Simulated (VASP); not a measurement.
# Structure of LaRh₃B₂

LaRh₃B₂ in the hexagonal space group P6/mmm; a = 5.392 Å and c = 3.127 Å. Cell and atoms were relaxed with LDA in VASP.

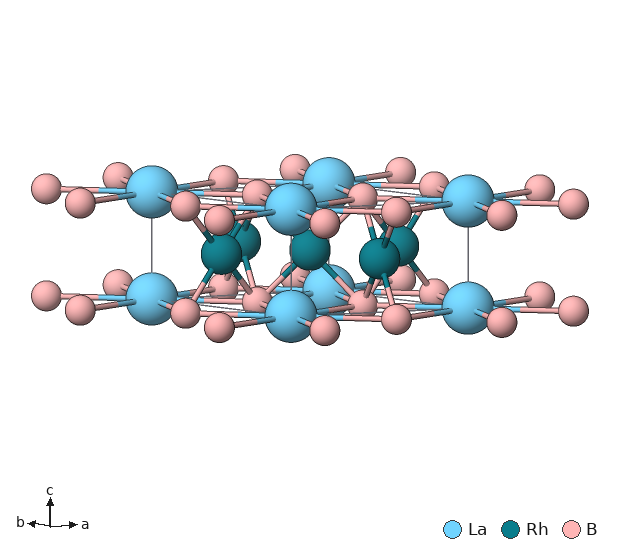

Atoms beyond the cell are drawn where they complete the neighbours of those inside.

## Exercises

1. How many B atoms surround each La, and how far away?
2. By how many B atoms is Rh surrounded, and in which shape?

## Answers

1. Six B, 3.11 Å away.
2. Four B, in a flat square, 2.21 Å away.

The relaxed cell's volume is 3.7 % smaller than the measured one.

The run (VASP, cell relaxation, LDA, LaB2Rh3, 6 atoms, k-mesh 4×4×6, cutoff 520 eV) took 1.8 min on 2 MPI ranks of AMD EPYC 7R32 (Zen 2), shared host.
